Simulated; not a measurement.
# Eu (Im-3m): seeking the equilibrium cell

Where does the pressure of Eu (Im-3m) vanish? The run doesn't test whether this is the element's stable form.

Program: an electronic-structure code. Level of theory: DFT PBE, scalar-relativistic, plane waves, PAW. These are calculated values, not measurements.

## (1) Starting point

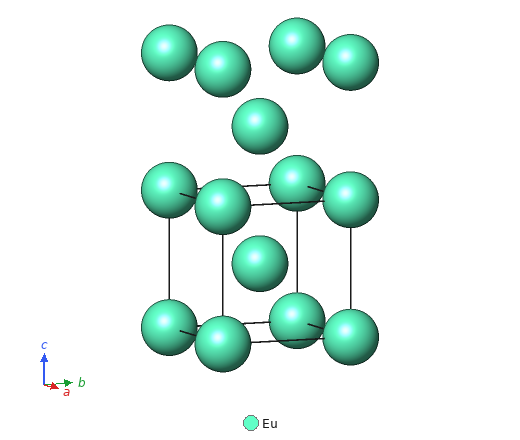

Start, viewed slightly off an axis; europium green. 1×1×2 cells are drawn. Atoms on the faces are drawn again on the opposite ones. The cell drawn here is the conventional one.

As a file:

```
Eu
1.0
    -2.30300    2.30300    2.30300
     2.30300   -2.30300    2.30300
     2.30300    2.30300   -2.30300
Eu
1
Direct
  0.00000 0.00000 0.00000
```

The moments start at Eu 7.00 μB.

## (2) First run, at the start cell

Input file input.yaml:

```yaml
crystal:
  lattice:
    - [-2.303, 2.303, 2.303]
    - [2.303, -2.303, 2.303]
    - [2.303, 2.303, -2.303]
  atoms:
    - { symbol: Eu, position: [0.0, 0.0, 0.0], spin: 7.0 }
basis:
  ecutwfc: 420
  ecutrho_ratio: 4
kpoints:
  mp_grid: { grid: [14, 14, 14] }
hamiltonian:
  xc: pbe
scf:
  occupations: { method: gaussian, width: 0.05 }
output:
  forces: true
  stress: true
  eigenvalues: true
  populations: true
magnetization:
  spin_polarized: true
```

Run with:

```bash
$ dft run input.yaml --threads 2 --pin off --max-ram 5120MiB --backend cpu --events-out ev --progress --plain --runs-dir out
```

Log (excerpt; [...] marks lines left out):

```text
Warning: RAYON_NUM_THREADS=2 ignored (pool sized by the plan → 2); use --threads N
Eu: projections on atomic orbitals take those of the free atom [Kr 4d10] 4f7 5s2 5p6 5d0 6s2, of charge +0.00 (hamiltonian.pseudopotentials.projection_atoms); the dataset's partial waves leave at most 1.0e-3 of an orbital's norm unspanned inside its sphere
[...]
Pseudopotentials: kind: paw
Pseudopotential: Eu, paw, valence charge 17, recommended cutoff 420 eV (normal), Eu.paw
Functional definition: PBE
[...]
Crystal: 1 atoms, lattice volume = 48.859 Å³
Basis set: ecut = 420 eV, 959 PW (Γ), exchange–correlation on 54×54×54 points (8 copies of the dense FFT grid, shifted against one another)
Bands: 16, of which v1, the nominal top of the filled ones, is band 9 counted from 1 (8 counted from 0)
Symmetry: 48 space group operations
Space group: Im-3m (ITA 229), of the structure as read, at distance tolerance 3.7e-5 Å
Magnetic group: BNS 229.140 (UNI 1642), of the structure as read, at distance tolerance 3.7e-5 Å
k-points: 104 of 2744
[...]
Starting moments: Σ|m| = 7 μB on 1 of 1 site
[...]
SCF iter   1: F=—  HF=-8765.268529 eV  |F-HF|=—  |Δ(HF+E_count)|=         —  Δρ=4.76e-2 (↑4.76e-2 ↓1.80e-2)  dr2=4.07e-1  dr2_m=4.57e-1  M=7.206 μB ∫|m|=7.206 μB  β_m=0.30  ethr=2.35e-3  ⟨swp⟩=1.0  Hψ=19710  notcnv=0
[...]
spin=Collinear: Kerker preconditioning applied to the charge; magnetization (m = ρ↑ − ρ↓) channel mixes plain (no charge-response kernel on spin).
[...]
SCF iter  11: F=-8766.433104 eV  HF=-8766.433104 eV  |F-HF|=2.82e-9  |Δ(HF+E_count)|=   1.88e-8  Δρ=1.17e-6 (↑1.12e-6 ↓1.17e-6)  dr2=1.90e-10  dr2_m=5.26e-10  M=7.330 μB ∫|m|=7.330 μB  ethr=2.28e-10  ⟨swp⟩=3.4  Hψ=11488  notcnv=0
[...]
the search or the solves at the SCF's close seem to have found levels that the self-consistency loop had missed (the run counts 3). By its estimate they hold under 1e-12 electrons; where the run keeps them, the occupations were computed again with them
SCF converged after 11 iterations
Magnetization: 7.3299 μB (12.1649 up, 4.8351 down)
Absolute magnetization: 7.3299 μB (∫|ρ↑−ρ↓|, with the PAW one-centre terms)
Spin contamination: 0.0043 ħ² per cell (⟨S²⟩ above its minimum at these occupations)
Per-site moments (μB) at R_I (Å): [(7.078486015911787, 1.6454266165553386)]
Free energy (F): -8766.433104 eV
[...]
E sigma→0 (E₀):  -8766.432074 eV
Entropy (-TS):   -0.002060 eV (-2.060 meV/atom)
Fermi energy:    7.669983 eV
[...]
--- Forces (eV/Å), atoms counted from 1 ---
  atom   1  Eu     0.00000000    -0.00000000     0.00000000
[...]
--- Stress (GPa, compression-positive) ---
       -1.566889      -0.000000      -0.000000
       -0.000000      -1.566889      -0.000000
       -0.000000      -0.000000      -1.566889
  P = ⅓ Tr σ = -1.5669 GPa (-15.669 kbar)
--- Band table (eV; the first three rows and the last of 208) ---
  k-point 0 ↑: bands = ["-34.0897", "-12.7298", "-12.7298", "-12.7298", "3.5075", "7.1010", "7.1010", "7.1010", "7.2178", "7.2178", "7.2178", "7.2523", "9.3665", "9.3665", "9.3665", "10.8196"]
[...]
--- Löwdin populations: 1 site ---
  site symbol       q [e]    m [muB]
     0     Eu     16.9627     7.3163
  spilling = 0.002194 (of n_electrons = 17.000000)
```

It took 5.2 s on 2 threads of Intel Xeon Platinum 8488C (Sapphire Rapids), shared host; peak memory 0.51 GiB.

This gives: volume 48.859 Å³/atom, pressure -1.57 GPa, a metal on this mesh, moments in the atoms' spheres Eu 7.08 μB.

## (3) A new volume, run 2

Changes to input.yaml since step 2:

```diff
@@ -2,7 +2,7 @@
   lattice:
-    - [-2.303, 2.303, 2.303]
-    - [2.303, -2.303, 2.303]
-    - [2.303, 2.303, -2.303]
+    - [-2.2949529231, 2.2949529231, 2.2949529231]
+    - [2.2949529231, -2.2949529231, 2.2949529231]
+    - [2.2949529231, 2.2949529231, -2.2949529231]
   atoms:
-    - { symbol: Eu, position: [0.0, 0.0, 0.0], spin: 7.0 }
+    - { symbol: Eu, position: [0.0, 0.0, 0.0], spin: 7.79 }
 basis:
```

Run with:

```bash
$ dft run input.yaml --threads 2 --pin off --max-ram 5120MiB --backend cpu --events-out ev --progress --plain --runs-dir out
```

Log (excerpt; [...] marks lines left out):

```text
Warning: where an SCF of this run starts from atoms to list the orders of its open shells, Eu (site 0, from 0) starts with 6.32 μB on its 4f shell and 0.68 μB on its 5d shell, in the place of the 7.79 μB that the deck gives it: its open shells can hold no more by Hund's first rule. To [...]
Warning: RAYON_NUM_THREADS=2 ignored (pool sized by the plan → 2); use --threads N
Eu: projections on atomic orbitals take those of the free atom [Kr 4d10] 4f7 5s2 5p6 5d0 6s2, of charge +0.00 (hamiltonian.pseudopotentials.projection_atoms); the dataset's partial waves leave at most 1.0e-3 of an orbital's norm unspanned inside its sphere
[...]
Pseudopotentials: kind: paw
Pseudopotential: Eu, paw, valence charge 17, recommended cutoff 420 eV (normal), Eu.paw
Functional definition: PBE
[...]
Crystal: 1 atoms, lattice volume = 48.348 Å³
Basis set: ecut = 420 eV, 959 PW (Γ), exchange–correlation on 54×54×54 points (8 copies of the dense FFT grid, shifted against one another)
[...]
SCF converged after 10 iterations
Magnetization: 7.3191 μB (12.1596 up, 4.8404 down)
Absolute magnetization: 7.3191 μB (∫|ρ↑−ρ↓|, with the PAW one-centre terms)
Spin contamination: 0.0043 ħ² per cell (⟨S²⟩ above its minimum at these occupations)
Per-site moments (μB) at R_I (Å): [(7.0712404509093325, 1.639677213812513)]
Free energy (F): -8766.437954 eV
[...]
E sigma→0 (E₀):  -8766.436958 eV
Entropy (-TS):   -0.001993 eV (-1.993 meV/atom)
Fermi energy:    7.769067 eV
[...]
--- Forces (eV/Å), atoms counted from 1 ---
  atom   1  Eu     0.00000000    -0.00000000     0.00000000
[...]
--- Stress (GPa, compression-positive) ---
       -1.483025       0.000000       0.000000
        0.000000      -1.483025       0.000000
       -0.000000       0.000000      -1.483025
  P = ⅓ Tr σ = -1.4830 GPa (-14.830 kbar)
--- Band table (eV; the first three rows and the last of 208) ---
  k-point 0 ↑: bands = ["-33.9811", "-12.6158", "-12.6158", "-12.6158", "3.5926", "7.2006", "7.2006", "7.2006", "7.3198", "7.3198", "7.3198", "7.3546", "9.4744", "9.4744", "9.4744", "10.9449", "10.9449"]
[...]
--- Löwdin populations: 1 site ---
  site symbol       q [e]    m [muB]
     0     Eu     16.9640     7.3062
  spilling = 0.002118 (of n_electrons = 17.000000)
```

Run time: 5.1 s. Hardware: 2 threads of Intel Xeon Platinum 8488C (Sapphire Rapids), shared host; peak memory 0.5 GiB.

This gives: volume 48.348 Å³/atom, pressure -1.48 GPa, metallic, moments in the atoms' spheres Eu 7.07 μB.

## (4) A new volume, run 3

Input file input.yaml:

```yaml
crystal:
  lattice:
    - [-2.2157526854, 2.2157526854, 2.2157526854]
    - [2.2157526854, -2.2157526854, 2.2157526854]
    - [2.2157526854, 2.2157526854, -2.2157526854]
  atoms:
    - { symbol: Eu, position: [0.0, 0.0, 0.0], spin: 7.78 }
basis:
  ecutwfc: 420
  ecutrho_ratio: 4
kpoints:
  mp_grid: { grid: [14, 14, 14] }
hamiltonian:
  xc: pbe
scf:
  occupations: { method: gaussian, width: 0.05 }
output:
  forces: true
  stress: true
  eigenvalues: true
  populations: true
magnetization:
  spin_polarized: true
```

Run with:

```bash
$ dft run input.yaml --threads 2 --pin off --max-ram 5120MiB --backend cpu --events-out ev --progress --plain --runs-dir out
```

Log (excerpt; [...] marks lines left out):

```text
Warning: where an SCF of this run starts from atoms to list the orders of its open shells, Eu (site 0, from 0) starts with 6.32 μB on its 4f shell and 0.68 μB on its 5d shell, in the place of the 7.78 μB that the deck gives it: its open shells can hold no more by Hund's first rule. To [...]
Warning: RAYON_NUM_THREADS=2 ignored (pool sized by the plan → 2); use --threads N
Eu: projections on atomic orbitals take those of the free atom [Kr 4d10] 4f7 5s2 5p6 5d0 6s2, of charge +0.00 (hamiltonian.pseudopotentials.projection_atoms); the dataset's partial waves leave at most 1.0e-3 of an orbital's norm unspanned inside its sphere
[...]
Pseudopotentials: kind: paw
Pseudopotential: Eu, paw, valence charge 17, recommended cutoff 420 eV (normal), Eu.paw
Functional definition: PBE
[...]
Crystal: 1 atoms, lattice volume = 43.513 Å³
Basis set: ecut = 420 eV, 887 PW (Γ), exchange–correlation on 54×54×54 points (8 copies of the dense FFT grid, shifted against one another)
[...]
SCF converged after 11 iterations
Magnetization: 7.2472 μB (12.1236 up, 4.8764 down)
Absolute magnetization: 7.2472 μB (∫|ρ↑−ρ↓|)
Spin contamination: 0.0043 ħ² per cell (⟨S²⟩ above its minimum at these occupations)
Per-site moments (μB) at R_I (Å): [(7.014243651304231, 1.5830909440994914)]
Free energy (F): -8766.468109 eV
[...]
E sigma→0 (E₀):  -8766.467365 eV
Entropy (-TS):   -0.001487 eV (-1.487 meV/atom)
Fermi energy:    8.800452 eV
[...]
--- Forces (eV/Å), atoms counted from 1 ---
  atom   1  Eu     0.00000000    -0.00000000     0.00000000
[...]
--- Stress (GPa, compression-positive) ---
       -0.413705       0.000000      -0.000000
       -0.000000      -0.413705       0.000000
       -0.000000       0.000000      -0.413705
  P = ⅓ Tr σ = -0.4137 GPa (-4.137 kbar)
--- Band table (eV; the first three rows and the last of 208) ---
  k-point 0 ↑: bands = ["-32.8450", "-11.4172", "-11.4172", "-11.4172", "4.4938", "8.2429", "8.2429", "8.2429", "8.3912", "8.3912", "8.3912", "8.4299", "10.6050", "10.6050", "10.6050", "12.2586", "12.2586"]
[...]
--- Löwdin populations: 1 site ---
  site symbol       q [e]    m [muB]
     0     Eu     16.9746     7.2381
  spilling = 0.001496 (of n_electrons = 17.000000)
```

Run time: 5.3 s. Hardware: 2 threads of Intel Xeon Platinum 8488C (Sapphire Rapids), shared host; peak memory 0.51 GiB.

Result: volume 43.513 Å³/atom, pressure -0.41 GPa, metallic, moments in the atoms' spheres Eu 7.01 μB.

## (5) Volume adjusted, run 4

Input file input.yaml:

```yaml
crystal:
  lattice:
    - [-2.1934872134, 2.1934872134, 2.1934872134]
    - [2.1934872134, -2.1934872134, 2.1934872134]
    - [2.1934872134, 2.1934872134, -2.1934872134]
  atoms:
    - { symbol: Eu, position: [0.0, 0.0, 0.0], spin: 7.72 }
basis:
  ecutwfc: 420
  ecutrho_ratio: 4
kpoints:
  mp_grid: { grid: [14, 14, 14] }
hamiltonian:
  xc: pbe
scf:
  occupations: { method: gaussian, width: 0.05 }
output:
  forces: true
  stress: true
  eigenvalues: true
  populations: true
magnetization:
  spin_polarized: true
```

Run with:

```bash
$ dft run input.yaml --threads 2 --pin off --max-ram 5120MiB --backend cpu --events-out ev --progress --plain --runs-dir out
```

Log (excerpt; [...] marks lines left out):

```text
Warning: where an SCF of this run starts from atoms to list the orders of its open shells, Eu (site 0, from 0) starts with 6.32 μB on its 4f shell and 0.68 μB on its 5d shell, in the place of the 7.72 μB that the deck gives it: its open shells can hold no more by Hund's first rule. To [...]
Warning: RAYON_NUM_THREADS=2 ignored (pool sized by the plan → 2); use --threads N
Eu: projections on atomic orbitals take those of the free atom [Kr 4d10] 4f7 5s2 5p6 5d0 6s2, of charge +0.00 (hamiltonian.pseudopotentials.projection_atoms); the dataset's partial waves leave at most 1.0e-3 of an orbital's norm unspanned inside its sphere
[...]
Pseudopotentials: kind: paw
Pseudopotential: Eu, paw, valence charge 17, recommended cutoff 420 eV (normal), Eu.paw
Functional definition: PBE
[...]
Crystal: 1 atoms, lattice volume = 42.215 Å³
Basis set: ecut = 420 eV, 791 PW (Γ), exchange–correlation on 54×54×54 points (8 copies of the dense FFT grid, shifted against one another)
[...]
SCF converged after 11 iterations
Magnetization: 7.2349 μB (12.1175 up, 4.8825 down)
Absolute magnetization: 7.2349 μB (∫|ρ↑−ρ↓|)
Spin contamination: 0.0043 ħ² per cell (⟨S²⟩ above its minimum at these occupations)
Per-site moments (μB) at R_I (Å): [(7.00161216915564, 1.5671829109866093)]
Free energy (F): -8766.469986 eV
[...]
E sigma→0 (E₀):  -8766.469230 eV
Entropy (-TS):   -0.001513 eV (-1.513 meV/atom)
Fermi energy:    9.115474 eV
[...]
--- Forces (eV/Å), atoms counted from 1 ---
  atom   1  Eu     0.00000000    -0.00000000     0.00000000
[...]
--- Stress (GPa, compression-positive) ---
       -0.044001       0.000000      -0.000000
       -0.000000      -0.044001       0.000000
       -0.000000       0.000000      -0.044001
  P = ⅓ Tr σ = -0.0440 GPa (-0.440 kbar)
--- Band table (eV; the first three rows and the last of 208) ---
  k-point 0 ↑: bands = ["-32.5011", "-11.0521", "-11.0521", "-11.0521", "4.7717", "8.5589", "8.5589", "8.5589", "8.7170", "8.7170", "8.7170", "8.7569", "10.9470", "10.9470", "10.9470", "12.6576", "12.6576"]
[...]
--- Löwdin populations: 1 site ---
  site symbol       q [e]    m [muB]
     0     Eu     16.9771     7.2265
  spilling = 0.001345 (of n_electrons = 17.000000)
```

Run time: 5.3 s. Hardware: 2 threads of Intel Xeon Platinum 8488C (Sapphire Rapids), shared host; peak memory 0.52 GiB.

In short: volume 42.215 Å³/atom, pressure -0.04 GPa, metallic, moments in the atoms' spheres Eu 7.00 μB.

## (6) A new volume, run 5

Input file input.yaml:

```yaml
crystal:
  lattice:
    - [-2.1910423041, 2.1910423041, 2.1910423041]
    - [2.1910423041, -2.1910423041, 2.1910423041]
    - [2.1910423041, 2.1910423041, -2.1910423041]
  atoms:
    - { symbol: Eu, position: [0.0, 0.0, 0.0], spin: 7.7 }
basis:
  ecutwfc: 420
  ecutrho_ratio: 4
kpoints:
  mp_grid: { grid: [14, 14, 14] }
hamiltonian:
  xc: pbe
scf:
  occupations: { method: gaussian, width: 0.05 }
output:
  forces: true
  stress: true
  eigenvalues: true
  populations: true
magnetization:
  spin_polarized: true
```

Run with:

```bash
$ dft run input.yaml --threads 2 --pin off --max-ram 5120MiB --backend cpu --events-out ev --progress --plain --runs-dir out
```

Log (excerpt; [...] marks lines left out):

```text
Warning: where an SCF of this run starts from atoms to list the orders of its open shells, Eu (site 0, from 0) starts with 6.32 μB on its 4f shell and 0.68 μB on its 5d shell, in the place of the 7.70 μB that the deck gives it: its open shells can hold no more by Hund's first rule. To [...]
Warning: RAYON_NUM_THREADS=2 ignored (pool sized by the plan → 2); use --threads N
Eu: projections on atomic orbitals take those of the free atom [Kr 4d10] 4f7 5s2 5p6 5d0 6s2, of charge +0.00 (hamiltonian.pseudopotentials.projection_atoms); the dataset's partial waves leave at most 1.0e-3 of an orbital's norm unspanned inside its sphere
[...]
Pseudopotentials: kind: paw
Pseudopotential: Eu, paw, valence charge 17, recommended cutoff 420 eV (normal), Eu.paw
Functional definition: PBE
[...]
Crystal: 1 atoms, lattice volume = 42.074 Å³
Basis set: ecut = 420 eV, 791 PW (Γ), exchange–correlation on 54×54×54 points (8 copies of the dense FFT grid, shifted against one another)
[...]
SCF converged after 11 iterations
Magnetization: 7.2337 μB (12.1169 up, 4.8831 down)
Absolute magnetization: 7.2337 μB (∫|ρ↑−ρ↓|, with the PAW one-centre terms)
Spin contamination: 0.0043 ħ² per cell (⟨S²⟩ above its minimum at these occupations)
Per-site moments (μB) at R_I (Å): [(7.0002719461102405, 1.5654360942965162)]
Free energy (F): -8766.470002 eV
[...]
E sigma→0 (E₀):  -8766.469256 eV
Entropy (-TS):   -0.001492 eV (-1.492 meV/atom)
Fermi energy:    9.150620 eV
[...]
--- Forces (eV/Å), atoms counted from 1 ---
  atom   1  Eu     0.00000000    -0.00000000     0.00000000
[...]
--- Stress (GPa, compression-positive) ---
       -0.000632      -0.000000       0.000000
       -0.000000      -0.000632      -0.000000
        0.000000       0.000000      -0.000632
  P = ⅓ Tr σ = -0.0006 GPa (-0.006 kbar)
--- Band table (eV; the first three rows and the last of 208) ---
  k-point 0 ↑: bands = ["-32.4627", "-11.0112", "-11.0112", "-11.0112", "4.8030", "8.5942", "8.5942", "8.5942", "8.7534", "8.7534", "8.7534", "8.7935", "10.9853", "10.9853", "10.9853", "12.7023", "12.7023"]
[...]
--- Löwdin populations: 1 site ---
  site symbol       q [e]    m [muB]
     0     Eu     16.9774     7.2254
  spilling = 0.001330 (of n_electrons = 17.000000)
```

It took 5.2 s on 2 threads of Intel Xeon Platinum 8488C (Sapphire Rapids), shared host; peak memory 0.51 GiB.

In short: volume 42.074 Å³/atom, pressure 0.00 GPa, metallic, moments in the atoms' spheres Eu 7.00 μB.

## (7) The runs together

```csv
run,functional,volume (Å³/atom),pressure (GPa),energy from the first of its functional (meV/atom),k mesh
1,PBE,48.859,-1.57,0.0,14×14×14
2,PBE,48.348,-1.48,-4.9,14×14×14
3,PBE,43.513,-0.41,-35.3,14×14×14
4,PBE,42.215,-0.04,-37.2,14×14×14
5,PBE,42.074,0.00,-37.2,14×14×14
```

## (8) Outcome

| quantity | value |
| --- | --- |
| volume | 42.074 Å³/atom |
| pressure | 0.00 GPa |
| conventional cell | a = 4.382 Å, b = 4.382 Å, c = 4.382 Å, α = 90.00°, β = 90.00°, γ = 90.00° |
| gap on the mesh | none (metal) |
| moments in the spheres | Eu 7.00 μB |

What this shows: The volume went from 48.86 to 42.07 Å³/atom (-13.9 %), where 0.00 GPa is left. Only the order of the starting moments is followed; others weren't tried in this session. No U acts on the 4f shell, so its levels can lie too near the Fermi level. Spin–orbit coupling is left out, though the cell holds Eu; it splits the 4f levels.
